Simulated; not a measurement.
# Match the bands to the compounds

SnO₂, SnS₂ and SnSe₂ in single layers of one structure, each from a PBE calculation by the program. They differ in one element alone, O, S and Se, which stand in one column of the periodic table. Each panel has its zero at its own valence-band top.

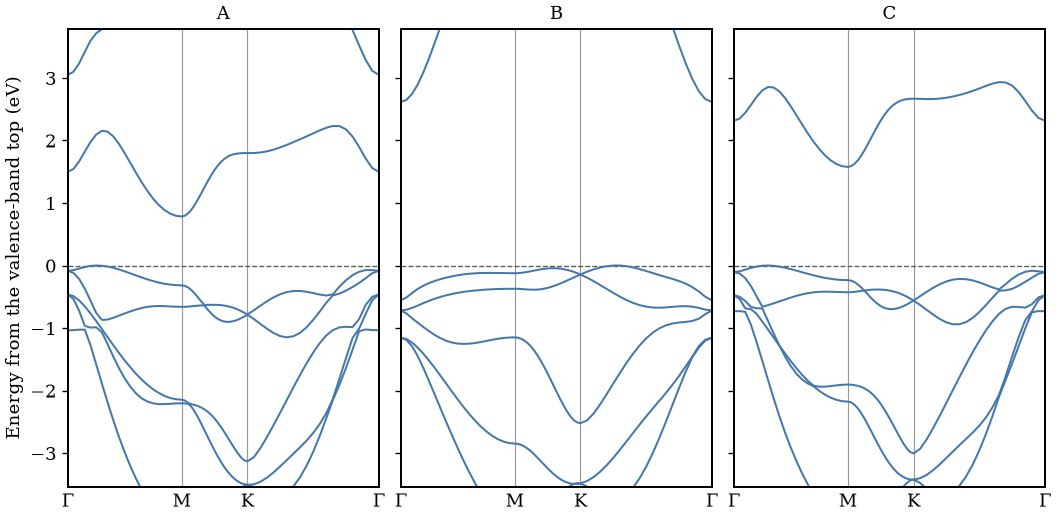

**Which panel shows which compound? The gap falls down the column in these runs.**

A is SnSe₂, B is SnO₂ and C is SnS₂.

| compound | a (Å) | gap on the path (eV) | kind | valence top | conduction bottom |
| --- | --- | --- | --- | --- | --- |
| SnO₂ | 3.23 | 2.62 | indirect | between K and Γ (about 25 % of the way from K) | Γ |
| SnS₂ | 3.70 | 1.58 | indirect | between Γ and M (about 30 % of the way from Γ) | M |
| SnSe₂ | 3.87 | 0.78 | indirect | between Γ and M (about 25 % of the way from Γ) | M |

All three gaps are indirect on this path. Spin–orbit coupling is left out, which matters most for the heaviest of them.

Run times and hardware (SCF and bands, PBE, 3 atoms, cutoff 420 eV), on shared hosts:

| formula | k-mesh | hardware | wall time |
| --- | --- | --- | --- |
| SnO2 | 9×9×1 | 4 threads of AMD EPYC 7B13 (Zen 3) | 1.7 s |
| SnS2 | 8×8×1 | 4 threads of Intel Xeon 6975P-C (Granite Rapids) | 1.7 s |
| SnSe2 | 8×8×1 | 4 threads of AMD EPYC 7R43 (Zen 3) | 3.6 s |
